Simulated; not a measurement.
Geometry relaxation, with input and output: C2H4MgO

System: C2H4MgO.
Method: RKS PBE0-D4/def2-TZVP.

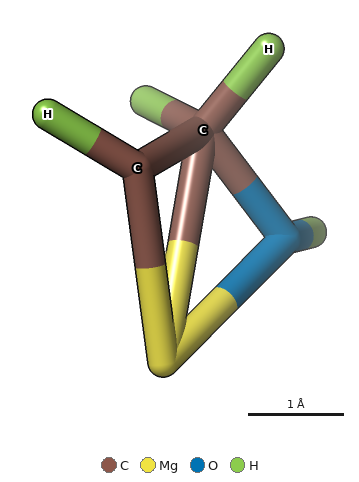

**Figure 1.** The input geometry (stick view, seen at a tilt). Sticks mark near contacts. Bond lengths as drawn: C–C 1.49 Å, C–H 1.11 to 1.12 Å, C–Mg 2.10 to 2.62 Å, C–O 1.49 Å, H–O 0.98 Å and Mg–O 2.20 Å.

The input:
```yaml
crystal:
  periodic: [false, false, false]
  atoms:
    - {symbol: C, position_ang: [0.046559, 0.690487, -0.157859]}
    - {symbol: C, position_ang: [-0.007821, -0.689577, 0.399640]}
    - {symbol: Mg, position_ang: [-1.242699, -1.351334, -1.163420]}
    - {symbol: O, position_ang: [-0.259576, 0.560315, -1.607583]}
    - {symbol: H, position_ang: [1.105008, 1.060534, -0.096617]}
    - {symbol: H, position_ang: [-0.602861, 1.497033, 0.270662]}
    - {symbol: H, position_ang: [-0.509138, 1.425622, -1.984258]}
    - {symbol: H, position_ang: [-0.193751, -0.700993, 1.495201]}
basis:
  gaussian: {orbitals: def2-TZVP}
hamiltonian: {xc: pbe0, dispersion: d4}
relax: {f_tol: 0.005, max_steps: 200}
```

Launch command:
```bash
dft run in.yaml --threads 2 --pin off --events-out ev --progress --plain --max-ram 4352MiB
```

Output:
```
Functional definition: PBE0
  name "PBE0"
  cite "Adamo & Barone, J. Chem. Phys. 110, 6158 (1999) doi:10.1063/1.478522"
  cite "Perdew, Burke & Ernzerhof, Phys. Rev. Lett. 77, 3865 (1996) doi:10.1103/PhysRevLett.77.3865"
  parent pbe
  parameter a = 0.25
  parameter kappa = 0.804
  parameter beta = 0.06672455060314922
  exchange = (1 - a)*pbe_x(kappa = kappa, mu = beta*pi^2/3) + a*exact_x
  correlation = pbe_c(beta = beta)
975 factors; their error is unknown
mean field evaluation 1: about -9604.1099 eV, gradient 7.8e1 eV
mean field evaluation 2: about -9451.8221 eV, gradient 1.6e2 eV
mean field evaluation 4: about -9619.2618 eV, gradient 3.1e1 eV
mean field evaluation 8: about -9621.2576 eV, gradient 1.5e0 eV
mean field evaluation 16: about -9621.2815 eV, gradient 8.2e-3 eV
mean field -9621.28148020 eV, -353.5755728584 hartree, gradient 3.3e-5 eV, S^2 0.000000; 0 other end points of the search recorded, 0 dependent functions left out
the calculation of the forces begins
reference -9621.28151440 eV, -353.5755741152 hartree; 18, 18 occupied and 131, 131 virtual orbitals, 975 factors
relax step   1: F+E_penalty+E_count = -9621.39257090 eV  Δ(F+E_penalty+E_count) = +0.000e0 eV  max|allowed force component| = 6.336e-1 eV/Å  Δτ_max = 0.0000 Å  (34 SCF iters, accepted)
these checks for a lower state are left out or cut short: starts, cluster_reference, orbital_swaps, neighbouring_geometries, increment
975 factors; their error is unknown
mean field -9621.31389162 eV, -353.5767639562 hartree, gradient 1.4e-5 eV, S^2 0.000000; 0 other end points of the search recorded, 0 dependent functions left out
the calculation of the forces begins
reference -9621.31392567 eV, -353.5767652075 hartree; 18, 18 occupied and 131, 131 virtual orbitals, 975 factors
relax step   2: F+E_penalty+E_count = -9621.42529943 eV  Δ(F+E_penalty+E_count) = -3.273e-2 eV  max|allowed force component| = 1.765e-1 eV/Å  Δτ_max = 0.0321 Å  (37 SCF iters, accepted)
these checks for a lower state are left out or cut short: starts, cluster_reference, orbital_swaps, neighbouring_geometries, increment
975 factors; their error is unknown
mean field evaluation 32: about -9621.3023 eV, gradient 4.6e-3 eV
mean field -9621.31899299 eV, -353.5769514281 hartree, gradient 1.1e-5 eV, S^2 0.000000; 0 other end points of the search recorded, 0 dependent functions left out
the calculation of the forces begins
reference -9621.31902696 eV, -353.5769526766 hartree; 18, 18 occupied and 131, 131 virtual orbitals, 975 factors
relax step   3: F+E_penalty+E_count = -9621.43054807 eV  Δ(F+E_penalty+E_count) = -5.249e-3 eV  max|allowed force component| = 7.317e-2 eV/Å  Δτ_max = 0.0202 Å  (37 SCF iters, accepted)
these checks for a lower state are left out or cut short: starts, cluster_reference, orbital_swaps, neighbouring_geometries, increment
975 factors; their error is unknown
mean field -9621.31969364 eV, -353.5769771767 hartree, gradient 2.3e-5 eV, S^2 0.000000; 0 other end points of the search recorded, 0 dependent functions left out
the calculation of the forces begins
reference -9621.31972761 eV, -353.5769784248 hartree; 18, 18 occupied and 131, 131 virtual orbitals, 975 factors
relax step   4: F+E_penalty+E_count = -9621.43130317 eV  Δ(F+E_penalty+E_count) = -7.551e-4 eV  max|allowed force component| = 3.446e-2 eV/Å  Δτ_max = 0.0061 Å  (36 SCF iters, accepted)
these checks for a lower state are left out or cut short: starts, cluster_reference, orbital_swaps, neighbouring_geometries, increment
975 factors; their error is unknown
mean field -9621.32023286 eV, -353.5769969927 hartree, gradient 2.3e-5 eV, S^2 0.000000; 0 other end points of the search recorded, 0 dependent functions left out
the calculation of the forces begins
reference -9621.32026681 eV, -353.5769982402 hartree; 18, 18 occupied and 131, 131 virtual orbitals, 975 factors
relax step   5: F+E_penalty+E_count = -9621.43187757 eV  Δ(F+E_penalty+E_count) = -5.744e-4 eV  max|allowed force component| = 4.801e-2 eV/Å  Δτ_max = 0.0097 Å  (36 SCF iters, accepted)
these checks for a lower state are left out or cut short: starts, cluster_reference, orbital_swaps, neighbouring_geometries, increment
975 factors; their error is unknown
mean field -9621.32065494 eV, -353.5770125037 hartree, gradient 2.3e-5 eV, S^2 0.000000; 0 other end points of the search recorded, 0 dependent functions left out
the calculation of the forces begins
reference -9621.32068884 eV, -353.5770137496 hartree; 18, 18 occupied and 131, 131 virtual orbitals, 975 factors
relax step   6: F+E_penalty+E_count = -9621.43230046 eV  Δ(F+E_penalty+E_count) = -4.229e-4 eV  max|allowed force component| = 2.024e-2 eV/Å  Δτ_max = 0.0136 Å  (35 SCF iters, accepted)
these checks for a lower state are left out or cut short: starts, cluster_reference, orbital_swaps, neighbouring_geometries, increment
975 factors; their error is unknown
mean field evaluation 64: about -9621.3209 eV, gradient 2.5e-5 eV
mean field -9621.32088640 eV, -353.5770210097 hartree, gradient 2.5e-5 eV, S^2 0.000000; 0 other end points of the search recorded, 0 dependent functions left out
the calculation of the forces begins
reference -9621.32092027 eV, -353.5770222544 hartree; 18, 18 occupied and 131, 131 virtual orbitals, 975 factors
relax step   7: F+E_penalty+E_count = -9621.43252482 eV  Δ(F+E_penalty+E_count) = -2.244e-4 eV  max|allowed force component| = 2.061e-2 eV/Å  Δτ_max = 0.0118 Å  (35 SCF iters, accepted)
these checks for a lower state are left out or cut short: starts, cluster_reference, orbital_swaps, neighbouring_geometries, increment
975 factors; their error is unknown
mean field -9621.32096277 eV, -353.5770238163 hartree, gradient 2.3e-5 eV, S^2 0.000000; 0 other end points of the search recorded, 0 dependent functions left out
the calculation of the forces begins
reference -9621.32099661 eV, -353.5770250597 hartree; 18, 18 occupied and 131, 131 virtual orbitals, 975 factors
relax step   8: F+E_penalty+E_count = -9621.43259356 eV  Δ(F+E_penalty+E_count) = -6.874e-5 eV  max|allowed force component| = 1.079e-2 eV/Å  Δτ_max = 0.0112 Å  (35 SCF iters, accepted)
these checks for a lower state are left out or cut short: starts, cluster_reference, orbital_swaps, neighbouring_geometries, increment
975 factors; their error is unknown
mean field -9621.32095229 eV, -353.5770234312 hartree, gradient 2.3e-5 eV, S^2 0.000000; 0 other end points of the search recorded, 0 dependent functions left out
the calculation of the forces begins
reference -9621.32098613 eV, -353.5770246747 hartree; 18, 18 occupied and 131, 131 virtual orbitals, 975 factors
relax step   9: F+E_penalty+E_count = -9621.43258467 eV  Δ(F+E_penalty+E_count) = +8.898e-6 eV  max|allowed force component| = 1.632e-2 eV/Å  Δτ_max = 0.0032 Å  (37 SCF iters, rejected (line search))
these checks for a lower state are left out or cut short: starts, cluster_reference, orbital_swaps, neighbouring_geometries, increment
975 factors; their error is unknown
mean field -9621.32097429 eV, -353.5770242395 hartree, gradient 2.3e-5 eV, S^2 0.000000; 0 other end points of the search recorded, 0 dependent functions left out
the calculation of the forces begins
reference -9621.32100812 eV, -353.5770254829 hartree; 18, 18 occupied and 131, 131 virtual orbitals, 975 factors
relax step  10: F+E_penalty+E_count = -9621.43260737 eV  Δ(F+E_penalty+E_count) = -1.381e-5 eV  max|allowed force component| = 2.841e-3 eV/Å  Δτ_max = 0.0015 Å  (38 SCF iters, accepted)
975 factors; their error is unknown
mean field evaluation 96: about -9615.4955 eV, gradient 3.8e1 eV
```

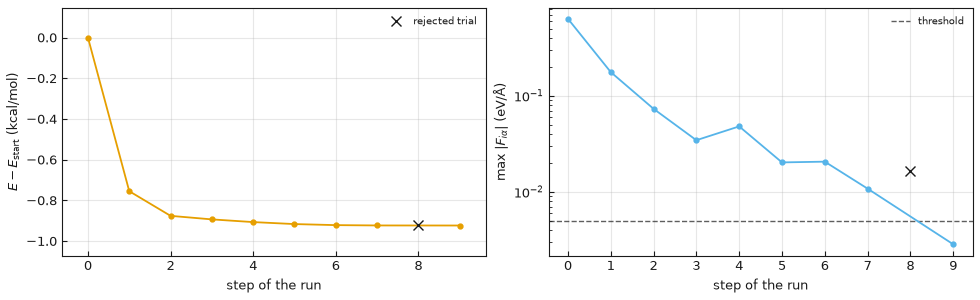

**Figure 2.** Progress of the relaxation, step by step (the first geometry is step 0 here and step 1 in the log).

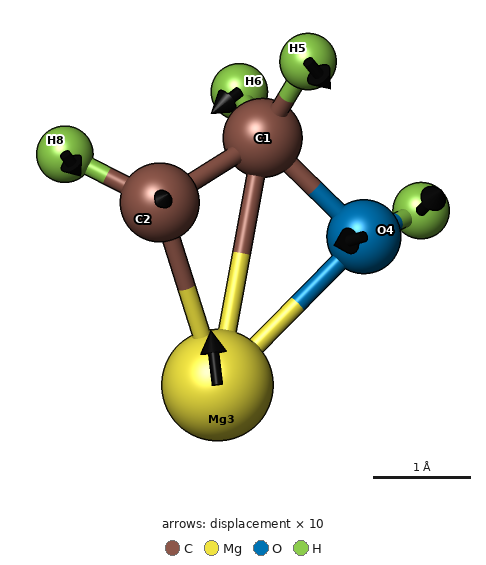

**Figure 3.** The starting structure with the displacements as black arrows, magnified 10 times (ball-and-stick view, seen at a tilt). The two geometries are laid on each other by the best rigid fit. After 9 geometry steps the energy has fallen by 0.92 kcal/mol. Largest force component: 0.63 eV/Å at the start, 0.0028 eV/Å at the end. The line search rejected the trial step at point 8 (counted from 0) and went back. The largest moves after the best rigid fit, 0.059 Å, are those of Mg3 and H7. Largest moves by element: H 0.059 Å, Mg 0.058 Å, O 0.046 Å, C 0.023 Å. Distances before and after: C1–Mg3 2.616 → 2.556 Å, Mg3–O4 2.195 → 2.136 Å, C2–Mg3 2.099 → 2.058 Å, C1–H5 1.123 → 1.104 Å. Among the angles that change: Mg3–O4–H7 137.4° → 143.9°, Mg3–C2–H8 129.2° → 126.6°. (Atoms are counted from 1 in the order of the input.)

```
mean field -9621.32097429 eV, -353.5770242395 hartree, gradient 2.3e-5 eV, S^2 0.000000; 1 other end points of the search recorded, 0 dependent functions left out
the calculation of the forces begins
reference -9621.32100812 eV, -353.5770254829 hartree; 18, 18 occupied and 131, 131 virtual orbitals, 975 factors
Total energy: -9621.43264121 eV, -353.5811279232 hartree
Atom 0 at     0.040209     0.689547    -0.157690 Å, force    -0.002841     0.001619    -0.000306 eV/Å
Atom 1 at     0.014703    -0.690560     0.397581 Å, force     0.000701    -0.000660    -0.000711 eV/Å
Atom 2 at    -1.220880    -1.311994    -1.126588 Å, force    -0.000074     0.000131    -0.000037 eV/Å
Atom 3 at    -0.301034     0.559699    -1.587198 Å, force     0.000787    -0.002438    -0.000615 eV/Å
Atom 4 at     1.077495     1.066647    -0.133014 Å, force    -0.000816     0.000559     0.000040 eV/Å
Atom 5 at    -0.610724     1.458212     0.283598 Å, force     0.002073     0.000436     0.000621 eV/Å
Atom 6 at    -0.450683     1.420292    -1.988544 Å, force     0.000293     0.000600     0.000694 eV/Å
Atom 7 at    -0.213366    -0.699755     1.467623 Å, force    -0.000124    -0.000247     0.000314 eV/Å
Dipole moment:    -0.169739     0.423182    -0.546163 e Å
```

Trajectory as extended XYZ (Å, eV, eV/Å), 10 frames, from step=1 to step=10:
```
8
Properties=species:S:1:pos:R:3:forces:R:3 step=1 energy=-9621.39257
C     0.0466    0.6905   -0.1579    0.0511   0.3712   0.0158
C    -0.0078   -0.6896    0.3996   -0.1526   0.0982   0.1862
Mg   -1.2427   -1.3513   -1.1634    0.2085   0.2326   0.2513
O    -0.2596    0.5603   -1.6076   -0.1275   0.5755   0.1359
H     1.1050    1.0605   -0.0966   -0.5080  -0.2095  -0.0818
H    -0.6029    1.4970    0.2707    0.2869  -0.4727  -0.2465
H    -0.5091    1.4256   -1.9843    0.2059  -0.6336   0.3035
H    -0.1938   -0.7010    1.4952    0.0357   0.0383  -0.5645
8
Properties=species:S:1:pos:R:3:forces:R:3 step=2 energy=-9621.42530
C     0.0470    0.6886   -0.1587    0.0467   0.1697  -0.1095
C     0.0066   -0.6885    0.3934   -0.1201  -0.0143   0.0912
Mg   -1.2407   -1.3304   -1.1391    0.1286   0.1259   0.0991
O    -0.2547    0.5615   -1.6008   -0.0837   0.1335   0.0744
H     1.0915    1.0615   -0.1049   -0.1680  -0.0612  -0.0048
H    -0.6080    1.4741    0.2645    0.1003  -0.1765  -0.0615
H    -0.5000    1.4188   -1.9702    0.0676  -0.1622   0.0616
H    -0.2060   -0.6934    1.4716    0.0285  -0.0149  -0.1505
8
Properties=species:S:1:pos:R:3:forces:R:3 step=3 energy=-9621.43055
C     0.0460    0.6873   -0.1626    0.0144   0.0449  -0.0470
C     0.0063   -0.6878    0.3941   -0.0295  -0.0553  -0.0025
Mg   -1.2340   -1.3157   -1.1269    0.0403   0.0430  -0.0009
O    -0.2577    0.5631   -1.6002   -0.0382  -0.0732   0.0558
H     1.0833    1.0604   -0.1079    0.0187   0.0077  -0.0027
H    -0.6094    1.4608    0.2621   -0.0197   0.0117   0.0169
H    -0.4928    1.4183   -1.9699    0.0099   0.0232  -0.0209
H    -0.2060   -0.6942    1.4671    0.0042  -0.0019   0.0014
8
Properties=species:S:1:pos:R:3:forces:R:3 step=4 energy=-9621.43130
C     0.0458    0.6886   -0.1620    0.0040   0.0076  -0.0082
C     0.0048   -0.6878    0.3940    0.0032  -0.0342   0.0184
Mg   -1.2303   -1.3112   -1.1277    0.0137   0.0174  -0.0148
O    -0.2623    0.5604   -1.5974   -0.0345  -0.0201   0.0071
H     1.0836    1.0611   -0.1106    0.0102   0.0072  -0.0047
H    -0.6097    1.4613    0.2645   -0.0081   0.0110   0.0084
H    -0.4900    1.4158   -1.9719    0.0119   0.0121  -0.0200
H    -0.2061   -0.6961    1.4668   -0.0005  -0.0011   0.0137
8
Properties=species:S:1:pos:R:3:forces:R:3 step=5 energy=-9621.43188
C     0.0444    0.6887   -0.1610    0.0033  -0.0057   0.0480
C     0.0045   -0.6890    0.3969    0.0206  -0.0020  -0.0039
Mg   -1.2247   -1.3050   -1.1310   -0.0066  -0.0117  -0.0076
O    -0.2713    0.5580   -1.5945   -0.0275   0.0230  -0.0284
H     1.0826    1.0615   -0.1163   -0.0002   0.0013  -0.0057
H    -0.6096    1.4618    0.2687    0.0026   0.0012  -0.0049
H    -0.4841    1.4143   -1.9767    0.0160  -0.0118  -0.0031
H    -0.2062   -0.6983    1.4697   -0.0080   0.0056   0.0056
8
Properties=species:S:1:pos:R:3:forces:R:3 step=6 energy=-9621.43230
C     0.0432    0.6881   -0.1585   -0.0135   0.0202   0.0079
C     0.0077   -0.6895    0.3985    0.0140  -0.0192  -0.0017
Mg   -1.2210   -1.3061   -1.1333   -0.0020  -0.0098   0.0131
O    -0.2845    0.5574   -1.5913   -0.0047   0.0042   0.0005
H     1.0809    1.0630   -0.1253    0.0045  -0.0019   0.0025
H    -0.6090    1.4603    0.2758    0.0055  -0.0015  -0.0069
H    -0.4720    1.4158   -1.9806    0.0044   0.0109  -0.0122
H    -0.2096   -0.6970    1.4705   -0.0083  -0.0030  -0.0032
8
Properties=species:S:1:pos:R:3:forces:R:3 step=7 energy=-9621.43253
C     0.0417    0.6888   -0.1570   -0.0027   0.0115  -0.0206
C     0.0116   -0.6903    0.3987    0.0075  -0.0034  -0.0030
Mg   -1.2191   -1.3088   -1.1298   -0.0034  -0.0054   0.0034
O    -0.2941    0.5584   -1.5891   -0.0054   0.0189   0.0042
H     1.0793    1.0647   -0.1310    0.0003  -0.0019   0.0060
H    -0.6089    1.4602    0.2803    0.0011  -0.0043   0.0002
H    -0.4615    1.4184   -1.9855    0.0069  -0.0151   0.0075
H    -0.2134   -0.6995    1.4692   -0.0042  -0.0004   0.0023
8
Properties=species:S:1:pos:R:3:forces:R:3 step=8 energy=-9621.43259
C     0.0404    0.6896   -0.1582   -0.0108   0.0041   0.0078
C     0.0144   -0.6902    0.3975    0.0023  -0.0065  -0.0007
Mg   -1.2205   -1.3135   -1.1267    0.0002   0.0030   0.0013
O    -0.3017    0.5595   -1.5873    0.0067   0.0062   0.0029
H     1.0777    1.0666   -0.1329    0.0012  -0.0015  -0.0052
H    -0.6100    1.4588    0.2832    0.0018  -0.0035  -0.0008
H    -0.4507    1.4209   -1.9873   -0.0015  -0.0027  -0.0062
H    -0.2139   -0.6997    1.4674    0.0001   0.0010   0.0009
8
Properties=species:S:1:pos:R:3:forces:R:3 step=9 energy=-9621.43259 accepted=F
C     0.0393    0.6897   -0.1573    0.0119   0.0010  -0.0038
C     0.0153   -0.6908    0.3972   -0.0066   0.0036  -0.0007
Mg   -1.2223   -1.3111   -1.1260    0.0027  -0.0007  -0.0009
O    -0.3000    0.5597   -1.5871   -0.0099  -0.0163  -0.0017
H     1.0763    1.0673   -0.1328    0.0049   0.0023   0.0058
H    -0.6114    1.4584    0.2842   -0.0027  -0.0029  -0.0024
H    -0.4494    1.4195   -1.9898   -0.0005   0.0128   0.0016
H    -0.2121   -0.7006    1.4674    0.0002   0.0002   0.0022
8
Properties=species:S:1:pos:R:3:forces:R:3 step=10 energy=-9621.43261
C     0.0402    0.6895   -0.1577   -0.0028   0.0016  -0.0003
C     0.0147   -0.6906    0.3976    0.0007  -0.0007  -0.0007
Mg   -1.2209   -1.3120   -1.1266   -0.0001   0.0001   0.0000
O    -0.3010    0.5597   -1.5872    0.0008  -0.0024  -0.0006
H     1.0775    1.0666   -0.1330   -0.0008   0.0006   0.0000
H    -0.6107    1.4582    0.2836    0.0021   0.0004   0.0006
H    -0.4507    1.4203   -1.9885    0.0003   0.0006   0.0007
H    -0.2134   -0.6998    1.4676   -0.0001  -0.0002   0.0003
```

Results in brief:

```json
{"quantity": "outcome", "value": "converged"}
{"quantity": "total energy", "value": "−9621.4326 eV"}
{"quantity": "mean-field energy", "value": "−9621.3210 eV"}
{"quantity": "dispersion energy", "value": "−0.1116 eV"}
{"quantity": "SCF solution under orbital rotations", "value": "stable"}
{"quantity": "largest force (length of the vector) at the end", "value": "0.003 eV/Å"}
{"quantity": "dipole moment", "value": "3.42 D"}
{"quantity": "hardware", "value": "2 threads of Arm Neoverse V1, 23 GiB of memory available, shared host"}
{"quantity": "wall time", "value": "37 s (CPU time 70 s)"}
{"quantity": "peak memory", "value": "0.3 GiB"}
```
